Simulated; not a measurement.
**AlSiH3 (triplet): wB97M-V, B2PLYP, PBE-QIDH, RPA-PBE over vertical spin and charge gaps and displaced geometries, cc-pVDZ**

Aim: run AlSiH3 (triplet) with these functionals over vertical spin and charge gaps and displaced geometries, and hold them against the top wave-function level at the same points.

Computed with an electronic-structure code, Gaussian basis. Level: cc-pVDZ, all electrons in the functionals, frozen cores in the correlation of double hybrids and RPA.

Plan: wB97M-V, B2PLYP, PBE-QIDH, RPA-PBE, at charge 0, triplet; charge 0, singlet; charge 0, quintet; charge 1, doublet; charge 1, quartet; displaced geometry v1; displaced geometry v2 (not every functional at every point).

25 further runs of the same task are left out: 2 for a known fault of the program, 8 that didn't finish, 15 set aside as unsound or not needed. Runs told in other sessions of the task aren't counted.

**1. What is computed**

The geometry is a PBE0/def2-TZVP stationary point (not a proven minimum).

5 atoms, charge 0, spin multiplicity 3.

Atoms are counted from 1 here; the program's logs count them from 0.

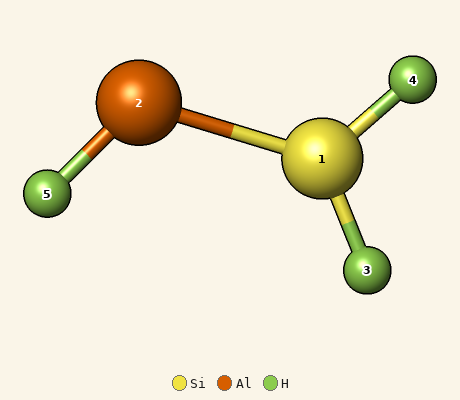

The geometry (silicon yellow, aluminium orange, hydrogen green); atoms are numbered from 1 in the order of the file.

No dispersion term is added; wB97M-V holds VV10 nonlocal correlation.

The geometry shown and the zero of energy belong to the point charge 0, triplet. The yardstick, UCCSDT(Q), and other wave-function levels (R restricted, U unrestricted, valence and pair active spaces) come from earlier runs.

**2. wB97M-V, charge 0, triplet**

File in.yaml:

```yaml
crystal:
  periodic: [false, false, false]
  atoms:
    - {symbol: Si, position_ang: [0.000000, 0.049734, 1.130850]}
    - {symbol: Al, position_ang: [0.000000, -0.102648, -1.247806]}
    - {symbol: H, position_ang: [0.000000, 1.267953, 1.991081]}
    - {symbol: H, position_ang: [0.000000, -1.155684, 2.002693]}
    - {symbol: H, position_ang: [0.000000, 1.249712, -2.101556]}
basis:
  gaussian: {orbitals: cc-pVDZ}
magnetization: {spin_polarized: true, initial_magnetization: 2}
hamiltonian: {xc: {name: wB97M-V}}
output: {orbitals: {seedname: orbitals}}
```

Run with:

```
> dft run in.yaml --threads 1 --pin off --events-out ev --progress --plain --max-ram 2393MiB
```

Output (excerpt; [...] marks lines left out):

```text
Functional definition: wB97M-V
  name "wB97M-V"
  cite "Mardirossian & Head-Gordon, J. Chem. Phys. 144, 214110 (2016) doi:10.1063/1.4952647"
  cite "Becke, J. Chem. Phys. 107, 8554 (1997) doi:10.1063/1.475007"
  cite "Vydrov & Van Voorhis, J. Chem. Phys. 133, 244103 (2010) doi:10.1063/1.3521275"
  # Of w^i u^j: cxij and so on, Table III.
[...]
  gx(w, u) = 1 - cx + cx01*u + cx10*w
  gss(w, u) = css00 + css04*u^4 + css10*w + css20*w^2 + css43*w^4*u^3
  gos(w, u) = cos00 + cos10*w + (cos20 + cos21*u)*w^2 + (cos60 + cos61*u)*w^6
[...]
      + integral(e_c_pw_mod_opposite_spin*gos(b97_w_opposite, b97_u_opposite)) + vv10(b, c)
493 factors; integrals over basis functions are off by at most 1.3e-3 eV
188 factors; integrals over basis functions are off by at most 1.4e-5 eV
[...]
mean field -14519.13005568 eV, -533.5681881263 hartree, gradient 7.8e-5 eV, S^2 2.002585; 0 other end points of the search recorded, 0 dependent functions left out
reference -14519.13009764 eV, -533.5681896684 hartree; 16, 14 occupied and 35, 37 virtual orbitals, 493 factors
Total energy: -14519.13009764 eV, -533.5681896684 hartree
```

It took 10 s on 1 thread of Arm Neoverse V1, shared host.

From the report: ⟨S²⟩ of the determinant 2.003 (pure triplet: 2.00).

**3. wB97M-V, charge 0, singlet**

Edit in.yaml of step 2 so:

```diff
@@ -10,4 +10,4 @@
   gaussian: {orbitals: cc-pVDZ}
-magnetization: {spin_polarized: true, initial_magnetization: 2}
+magnetization: {spin_polarized: true, initial_magnetization: 0}
 hamiltonian: {xc: {name: wB97M-V}}
-output: {orbitals: {seedname: orbitals}}
+output: {forces: true, orbitals: {seedname: orbitals}}
```

Launched as before.

Output:

```text
Functional definition: wB97M-V
  name "wB97M-V"
  cite "Mardirossian & Head-Gordon, J. Chem. Phys. 144, 214110 (2016) doi:10.1063/1.4952647"
  cite "Becke, J. Chem. Phys. 107, 8554 (1997) doi:10.1063/1.475007"
  cite "Vydrov & Van Voorhis, J. Chem. Phys. 133, 244103 (2010) doi:10.1063/1.3521275"
  # Of w^i u^j: cxij and so on, Table III.
  parameter omega = 0.3/bohr
  parameter cx = 0.15
  parameter cx01 = 1.007
  parameter cx10 = 0.259
  parameter css00 = 0.443
  parameter css04 = -1.437
  parameter css10 = -4.535
  parameter css20 = -3.390
  parameter css43 = 4.278
  parameter cos00 = 1.000
  parameter cos10 = 1.358
  parameter cos20 = 2.924
  parameter cos21 = -8.812
  parameter cos60 = -1.390
  parameter cos61 = 9.142
  parameter b = 6.0
  parameter c = 0.01
  gx(w, u) = 1 - cx + cx01*u + cx10*w
  gss(w, u) = css00 + css04*u^4 + css10*w + css20*w^2 + css43*w^4*u^3
  gos(w, u) = cos00 + cos10*w + (cos20 + cos21*u)*w^2 + (cos60 + cos61*u)*w^6
  exchange = spin_sum(e_x_unif_sr(omega)*gx(b97_w, b97_u_x)) + cx*exact_x_sr(omega) + exact_x_lr(omega)
  correlation = spin_sum(e_c_pw_mod_same_spin*gss(b97_w, b97_u_same))
      + integral(e_c_pw_mod_opposite_spin*gos(b97_w_opposite, b97_u_opposite)) + vv10(b, c)
493 factors; integrals over basis functions are off by at most 1.3e-3 eV
188 factors; integrals over basis functions are off by at most 1.4e-5 eV
mean field evaluation 1: about -14516.6152 eV, gradient 1.0e1 eV
mean field evaluation 2: about -14517.3326 eV, gradient 9.4e0 eV
mean field evaluation 4: about -14518.1960 eV, gradient 3.6e-1 eV
mean field evaluation 8: about -14518.2324 eV, gradient 7.1e-2 eV
mean field evaluation 16: about -14518.2328 eV, gradient 5.0e-4 eV
mean field evaluation 32: about -14518.5766 eV, gradient 9.0e-2 eV
mean field evaluation 64: about -14519.0226 eV, gradient 9.7e-4 eV
mean field -14519.02257449 eV, -533.5642382654 hartree, gradient 8.2e-6 eV, S^2 1.003331; 5 other end points of the search recorded, 0 dependent functions left out
the calculation of the forces begins
reference -14519.02261669 eV, -533.5642398165 hartree; 15, 15 occupied and 36, 36 virtual orbitals, 493 factors
Total energy: -14519.02261669 eV, -533.5642398165 hartree
Atom 0 at     0.000000     0.049734     1.130850 Å, force    -0.000000     0.003436     0.034621 eV/Å
Atom 1 at     0.000000    -0.102648    -1.247806 Å, force     0.000000    -0.045733    -0.085363 eV/Å
Atom 2 at     0.000000     1.267953     1.991081 Å, force    -0.000000     0.075707     0.018072 eV/Å
Atom 3 at     0.000000    -1.155684     2.002693 Å, force     0.000000    -0.066546     0.027207 eV/Å
Atom 4 at     0.000000     1.249712    -2.101556 Å, force     0.000000     0.033136     0.005463 eV/Å
Dipole moment:    -0.000000    -0.086556    -0.043710 e Å
```

It took 39 s on 1 thread of Arm Neoverse V1, shared host.

From the report: ⟨S²⟩ of the determinant 1.003 (pure singlet: 0.00). The determinant of wB97M-V (⟨S²⟩ 1.00) is far from a pure spin state, so its energy mixes those of several spin states; that is harmless only where they are near-degenerate.

From charge 0, triplet: +0.107 eV.

**4. wB97M-V, charge 0, quintet**

Edit in.yaml of step 3 so:

```diff
@@ -10,3 +10,3 @@
   gaussian: {orbitals: cc-pVDZ}
-magnetization: {spin_polarized: true, initial_magnetization: 0}
+magnetization: {spin_polarized: true, initial_magnetization: 4}
 hamiltonian: {xc: {name: wB97M-V}}
```

Same command.

Output:

```text
Functional definition: wB97M-V
  name "wB97M-V"
  cite "Mardirossian & Head-Gordon, J. Chem. Phys. 144, 214110 (2016) doi:10.1063/1.4952647"
  cite "Becke, J. Chem. Phys. 107, 8554 (1997) doi:10.1063/1.475007"
  cite "Vydrov & Van Voorhis, J. Chem. Phys. 133, 244103 (2010) doi:10.1063/1.3521275"
  # Of w^i u^j: cxij and so on, Table III.
  parameter omega = 0.3/bohr
  parameter cx = 0.15
  parameter cx01 = 1.007
  parameter cx10 = 0.259
  parameter css00 = 0.443
  parameter css04 = -1.437
  parameter css10 = -4.535
  parameter css20 = -3.390
  parameter css43 = 4.278
  parameter cos00 = 1.000
  parameter cos10 = 1.358
  parameter cos20 = 2.924
  parameter cos21 = -8.812
  parameter cos60 = -1.390
  parameter cos61 = 9.142
  parameter b = 6.0
  parameter c = 0.01
  gx(w, u) = 1 - cx + cx01*u + cx10*w
  gss(w, u) = css00 + css04*u^4 + css10*w + css20*w^2 + css43*w^4*u^3
  gos(w, u) = cos00 + cos10*w + (cos20 + cos21*u)*w^2 + (cos60 + cos61*u)*w^6
  exchange = spin_sum(e_x_unif_sr(omega)*gx(b97_w, b97_u_x)) + cx*exact_x_sr(omega) + exact_x_lr(omega)
  correlation = spin_sum(e_c_pw_mod_same_spin*gss(b97_w, b97_u_same))
      + integral(e_c_pw_mod_opposite_spin*gos(b97_w_opposite, b97_u_opposite)) + vv10(b, c)
493 factors; integrals over basis functions are off by at most 1.3e-3 eV
188 factors; integrals over basis functions are off by at most 1.4e-5 eV
mean field evaluation 1: about -14513.6307 eV, gradient 5.4e0 eV
mean field evaluation 2: about -14514.0215 eV, gradient 1.8e0 eV
mean field evaluation 4: about -14514.0973 eV, gradient 2.9e-1 eV
mean field evaluation 8: about -14514.1447 eV, gradient 3.5e-2 eV
mean field evaluation 16: about -14514.1447 eV, gradient 2.9e-4 eV
mean field -14514.14473529 eV, -533.3849809812 hartree, gradient 3.3e-5 eV, S^2 6.006374; 1 other end points of the search recorded, 0 dependent functions left out
the calculation of the forces begins
reference -14514.14477496 eV, -533.3849824391 hartree; 17, 13 occupied and 34, 38 virtual orbitals, 493 factors
Total energy: -14514.14477496 eV, -533.3849824391 hartree
Atom 0 at     0.000000     0.049734     1.130850 Å, force     0.000000     1.024386     2.994502 eV/Å
Atom 1 at     0.000000    -0.102648    -1.247806 Å, force     0.000000    -1.834550    -2.335312 eV/Å
Atom 2 at     0.000000     1.267953     1.991081 Å, force    -0.000000     0.235093    -0.288947 eV/Å
Atom 3 at     0.000000    -1.155684     2.002693 Å, force    -0.000000    -0.425185    -0.583061 eV/Å
Atom 4 at     0.000000     1.249712    -2.101556 Å, force     0.000000     1.000255     0.212818 eV/Å
Dipole moment:    -0.000000     0.106632     0.316778 e Å
```

It took 13 s on 1 thread of Arm Neoverse V1, shared host.

From the report: ⟨S²⟩ of the determinant 6.006 (pure quintet: 6.00).

From charge 0, triplet: +4.985 eV.

**5. wB97M-V, charge 1, doublet**

Edit in.yaml of step 4 so:

```diff
@@ -10,3 +10,4 @@
   gaussian: {orbitals: cc-pVDZ}
-magnetization: {spin_polarized: true, initial_magnetization: 4}
+total_charge: 1
+magnetization: {spin_polarized: true, initial_magnetization: 1}
 hamiltonian: {xc: {name: wB97M-V}}
```

Same command.

Output:

```text
Functional definition: wB97M-V
  name "wB97M-V"
  cite "Mardirossian & Head-Gordon, J. Chem. Phys. 144, 214110 (2016) doi:10.1063/1.4952647"
  cite "Becke, J. Chem. Phys. 107, 8554 (1997) doi:10.1063/1.475007"
  cite "Vydrov & Van Voorhis, J. Chem. Phys. 133, 244103 (2010) doi:10.1063/1.3521275"
  # Of w^i u^j: cxij and so on, Table III.
  parameter omega = 0.3/bohr
  parameter cx = 0.15
  parameter cx01 = 1.007
  parameter cx10 = 0.259
  parameter css00 = 0.443
  parameter css04 = -1.437
  parameter css10 = -4.535
  parameter css20 = -3.390
  parameter css43 = 4.278
  parameter cos00 = 1.000
  parameter cos10 = 1.358
  parameter cos20 = 2.924
  parameter cos21 = -8.812
  parameter cos60 = -1.390
  parameter cos61 = 9.142
  parameter b = 6.0
  parameter c = 0.01
  gx(w, u) = 1 - cx + cx01*u + cx10*w
  gss(w, u) = css00 + css04*u^4 + css10*w + css20*w^2 + css43*w^4*u^3
  gos(w, u) = cos00 + cos10*w + (cos20 + cos21*u)*w^2 + (cos60 + cos61*u)*w^6
  exchange = spin_sum(e_x_unif_sr(omega)*gx(b97_w, b97_u_x)) + cx*exact_x_sr(omega) + exact_x_lr(omega)
  correlation = spin_sum(e_c_pw_mod_same_spin*gss(b97_w, b97_u_same))
      + integral(e_c_pw_mod_opposite_spin*gos(b97_w_opposite, b97_u_opposite)) + vv10(b, c)
493 factors; integrals over basis functions are off by at most 1.3e-3 eV
188 factors; integrals over basis functions are off by at most 1.4e-5 eV
mean field evaluation 1: about -14510.3643 eV, gradient 9.9e0 eV
mean field evaluation 2: about -14511.3864 eV, gradient 4.6e0 eV
mean field evaluation 4: about -14511.5614 eV, gradient 6.0e-1 eV
mean field evaluation 8: about -14511.6058 eV, gradient 1.0e-1 eV
mean field evaluation 16: about -14511.6065 eV, gradient 1.4e-3 eV
mean field evaluation 32: about -14511.5856 eV, gradient 1.2e0 eV
mean field -14511.60648378 eV, -533.2917019589 hartree, gradient 8.5e-6 eV, S^2 0.752782; 1 other end points of the search recorded, 0 dependent functions left out
the calculation of the forces begins
reference -14511.60652763 eV, -533.2917035701 hartree; 15, 14 occupied and 36, 37 virtual orbitals, 493 factors
Total energy: -14511.60652763 eV, -533.2917035701 hartree
Atom 0 at     0.000000     0.049734     1.130850 Å, force     0.000000    -1.128623     0.483057 eV/Å
Atom 1 at     0.000000    -0.102648    -1.247806 Å, force    -0.000000     1.760339     0.991270 eV/Å
Atom 2 at     0.000000     1.267953     1.991081 Å, force    -0.000000     0.238413    -0.625525 eV/Å
Atom 3 at     0.000000    -1.155684     2.002693 Å, force     0.000000    -0.030286    -0.265144 eV/Å
Atom 4 at     0.000000     1.249712    -2.101556 Å, force     0.000000    -0.839842    -0.583658 eV/Å
Dipole moment:    -0.000000    -0.336116    -0.703752 e Å
```

It took 18 s on 1 thread of Arm Neoverse V1, shared host.

From the report: ⟨S²⟩ of the determinant 0.753 (pure doublet: 0.75).

From charge 0, triplet: +7.524 eV.

**6. wB97M-V, charge 1, quartet**

Edit in.yaml of step 5 so:

```diff
@@ -11,3 +11,3 @@
 total_charge: 1
-magnetization: {spin_polarized: true, initial_magnetization: 1}
+magnetization: {spin_polarized: true, initial_magnetization: 3}
 hamiltonian: {xc: {name: wB97M-V}}
```

Launched as before.

Output:

```text
Functional definition: wB97M-V
  name "wB97M-V"
  cite "Mardirossian & Head-Gordon, J. Chem. Phys. 144, 214110 (2016) doi:10.1063/1.4952647"
  cite "Becke, J. Chem. Phys. 107, 8554 (1997) doi:10.1063/1.475007"
  cite "Vydrov & Van Voorhis, J. Chem. Phys. 133, 244103 (2010) doi:10.1063/1.3521275"
  # Of w^i u^j: cxij and so on, Table III.
  parameter omega = 0.3/bohr
  parameter cx = 0.15
  parameter cx01 = 1.007
  parameter cx10 = 0.259
  parameter css00 = 0.443
  parameter css04 = -1.437
  parameter css10 = -4.535
  parameter css20 = -3.390
  parameter css43 = 4.278
  parameter cos00 = 1.000
  parameter cos10 = 1.358
  parameter cos20 = 2.924
  parameter cos21 = -8.812
  parameter cos60 = -1.390
  parameter cos61 = 9.142
  parameter b = 6.0
  parameter c = 0.01
  gx(w, u) = 1 - cx + cx01*u + cx10*w
  gss(w, u) = css00 + css04*u^4 + css10*w + css20*w^2 + css43*w^4*u^3
  gos(w, u) = cos00 + cos10*w + (cos20 + cos21*u)*w^2 + (cos60 + cos61*u)*w^6
  exchange = spin_sum(e_x_unif_sr(omega)*gx(b97_w, b97_u_x)) + cx*exact_x_sr(omega) + exact_x_lr(omega)
  correlation = spin_sum(e_c_pw_mod_same_spin*gss(b97_w, b97_u_same))
      + integral(e_c_pw_mod_opposite_spin*gos(b97_w_opposite, b97_u_opposite)) + vv10(b, c)
493 factors; integrals over basis functions are off by at most 1.3e-3 eV
188 factors; integrals over basis functions are off by at most 1.4e-5 eV
mean field evaluation 1: about -14507.8410 eV, gradient 8.8e0 eV
mean field evaluation 2: about -14508.7514 eV, gradient 4.0e0 eV
mean field evaluation 4: about -14508.9358 eV, gradient 3.2e-1 eV
mean field evaluation 8: about -14508.9806 eV, gradient 6.6e-2 eV
mean field evaluation 16: about -14508.9809 eV, gradient 3.7e-4 eV
mean field -14508.98085984 eV, -533.1952120587 hartree, gradient 7.0e-5 eV, S^2 3.758829; 0 other end points of the search recorded, 0 dependent functions left out
the calculation of the forces begins
reference -14508.98090170 eV, -533.1952135970 hartree; 16, 13 occupied and 35, 38 virtual orbitals, 493 factors
Total energy: -14508.98090170 eV, -533.1952135970 hartree
Atom 0 at     0.000000     0.049734     1.130850 Å, force     0.000000     1.064670     2.400513 eV/Å
Atom 1 at     0.000000    -0.102648    -1.247806 Å, force     0.000000    -1.867569    -1.448344 eV/Å
Atom 2 at     0.000000     1.267953     1.991081 Å, force    -0.000000     0.331459    -0.428788 eV/Å
Atom 3 at     0.000000    -1.155684     2.002693 Å, force    -0.000000    -0.617755    -0.664275 eV/Å
Atom 4 at     0.000000     1.249712    -2.101556 Å, force     0.000000     1.089196     0.140894 eV/Å
Dipole moment:    -0.000000     0.052220    -0.281064 e Å
```

Run time: 11 s. Hardware: 1 thread of Arm Neoverse V1, shared host.

From the report: ⟨S²⟩ of the determinant 3.759 (pure quartet: 3.75).

From charge 0, triplet: +10.149 eV.

**7. wB97M-V, displaced geometry v1**

File in.yaml:

```yaml
crystal:
  periodic: [false, false, false]
  atoms:
    - {symbol: Si, position_ang: [0.002236, 0.056884, 1.138688]}
    - {symbol: Al, position_ang: [0.001402, -0.111641, -1.251121]}
    - {symbol: H, position_ang: [0.049366, 1.318270, 1.945153]}
    - {symbol: H, position_ang: [-0.053410, -1.168181, 1.986567]}
    - {symbol: H, position_ang: [-0.095795, 1.253394, -2.169171]}
basis:
  gaussian: {orbitals: cc-pVDZ}
magnetization: {spin_polarized: true, initial_magnetization: 2}
hamiltonian: {xc: {name: wB97M-V}}
output: {orbitals: {seedname: orbitals}}
```

The command is unchanged.

Output (excerpt; [...] marks lines left out):

```text
Functional definition: wB97M-V
  name "wB97M-V"
  cite "Mardirossian & Head-Gordon, J. Chem. Phys. 144, 214110 (2016) doi:10.1063/1.4952647"
  cite "Becke, J. Chem. Phys. 107, 8554 (1997) doi:10.1063/1.475007"
  cite "Vydrov & Van Voorhis, J. Chem. Phys. 133, 244103 (2010) doi:10.1063/1.3521275"
  # Of w^i u^j: cxij and so on, Table III.
[...]
  gx(w, u) = 1 - cx + cx01*u + cx10*w
[...]
493 factors; integrals over basis functions are off by at most 1.3e-3 eV
188 factors; integrals over basis functions are off by at most 1.2e-5 eV
[...]
mean field -14519.10698226 eV, -533.5673401938 hartree, gradient 5.5e-5 eV, S^2 2.002704; 0 other end points of the search recorded, 0 dependent functions left out
reference -14519.10702427 eV, -533.5673417376 hartree; 16, 14 occupied and 35, 37 virtual orbitals, 493 factors
Total energy: -14519.10702427 eV, -533.5673417376 hartree
```

It took 10 s on 1 thread of Arm Neoverse V1, shared host.

From the report: ⟨S²⟩ of the determinant 2.003 (pure triplet: 2.00).

From charge 0, triplet: +0.023 eV.

**8. wB97M-V, displaced geometry v2**

File in.yaml:

```yaml
crystal:
  periodic: [false, false, false]
  atoms:
    - {symbol: Si, position_ang: [0.080077, 0.049346, 1.126440]}
    - {symbol: Al, position_ang: [-0.084797, -0.094662, -1.240622]}
    - {symbol: H, position_ang: [-0.008176, 1.243515, 1.990085]}
    - {symbol: H, position_ang: [0.074932, -1.235391, 2.019911]}
    - {symbol: H, position_ang: [-0.028126, 1.150872, -2.187221]}
basis:
  gaussian: {orbitals: cc-pVDZ}
magnetization: {spin_polarized: true, initial_magnetization: 2}
hamiltonian: {xc: {name: wB97M-V}}
output: {forces: true, orbitals: {seedname: orbitals}}
```

The command is unchanged.

Output:

```text
Functional definition: wB97M-V
  name "wB97M-V"
  cite "Mardirossian & Head-Gordon, J. Chem. Phys. 144, 214110 (2016) doi:10.1063/1.4952647"
  cite "Becke, J. Chem. Phys. 107, 8554 (1997) doi:10.1063/1.475007"
  cite "Vydrov & Van Voorhis, J. Chem. Phys. 133, 244103 (2010) doi:10.1063/1.3521275"
  # Of w^i u^j: cxij and so on, Table III.
  parameter omega = 0.3/bohr
  parameter cx = 0.15
  parameter cx01 = 1.007
  parameter cx10 = 0.259
  parameter css00 = 0.443
  parameter css04 = -1.437
  parameter css10 = -4.535
  parameter css20 = -3.390
  parameter css43 = 4.278
  parameter cos00 = 1.000
  parameter cos10 = 1.358
  parameter cos20 = 2.924
  parameter cos21 = -8.812
  parameter cos60 = -1.390
  parameter cos61 = 9.142
  parameter b = 6.0
  parameter c = 0.01
  gx(w, u) = 1 - cx + cx01*u + cx10*w
  gss(w, u) = css00 + css04*u^4 + css10*w + css20*w^2 + css43*w^4*u^3
  gos(w, u) = cos00 + cos10*w + (cos20 + cos21*u)*w^2 + (cos60 + cos61*u)*w^6
  exchange = spin_sum(e_x_unif_sr(omega)*gx(b97_w, b97_u_x)) + cx*exact_x_sr(omega) + exact_x_lr(omega)
  correlation = spin_sum(e_c_pw_mod_same_spin*gss(b97_w, b97_u_same))
      + integral(e_c_pw_mod_opposite_spin*gos(b97_w_opposite, b97_u_opposite)) + vv10(b, c)
494 factors; integrals over basis functions are off by at most 1.3e-3 eV
188 factors; integrals over basis functions are off by at most 1.6e-5 eV
mean field evaluation 1: about -14518.5129 eV, gradient 5.9e0 eV
mean field evaluation 2: about -14518.9490 eV, gradient 1.8e0 eV
mean field evaluation 4: about -14519.0078 eV, gradient 7.3e-1 eV
mean field evaluation 8: about -14519.0562 eV, gradient 9.3e-2 eV
mean field evaluation 16: about -14519.0565 eV, gradient 2.3e-4 eV
mean field -14519.05652477 eV, -533.5654859155 hartree, gradient 7.4e-5 eV, S^2 2.002597; 0 other end points of the search recorded, 0 dependent functions left out
the calculation of the forces begins
reference -14519.05656686 eV, -533.5654874621 hartree; 16, 14 occupied and 35, 37 virtual orbitals, 494 factors
Total energy: -14519.05656686 eV, -533.5654874621 hartree
Atom 0 at     0.080077     0.049346     1.126440 Å, force    -0.106790    -1.067146     0.473793 eV/Å
Atom 1 at    -0.084797    -0.094662    -1.240622 Å, force     0.077216    -0.558878     0.088057 eV/Å
Atom 2 at    -0.008176     1.243515     1.990085 Å, force     0.059319     0.263935     0.254241 eV/Å
Atom 3 at     0.074932    -1.235391     2.019911 Å, force     0.004331     0.923485    -0.641416 eV/Å
Atom 4 at    -0.028126     1.150872    -2.187221 Å, force    -0.034077     0.438603    -0.174675 eV/Å
Dipole moment:    -0.018924    -0.031877    -0.021630 e Å
```

Wall time 11 s (1 thread of Arm Neoverse V1, shared host).

From the report: ⟨S²⟩ of the determinant 2.003 (pure triplet: 2.00).

From charge 0, triplet: +0.074 eV.

[end of part 1 of 3]
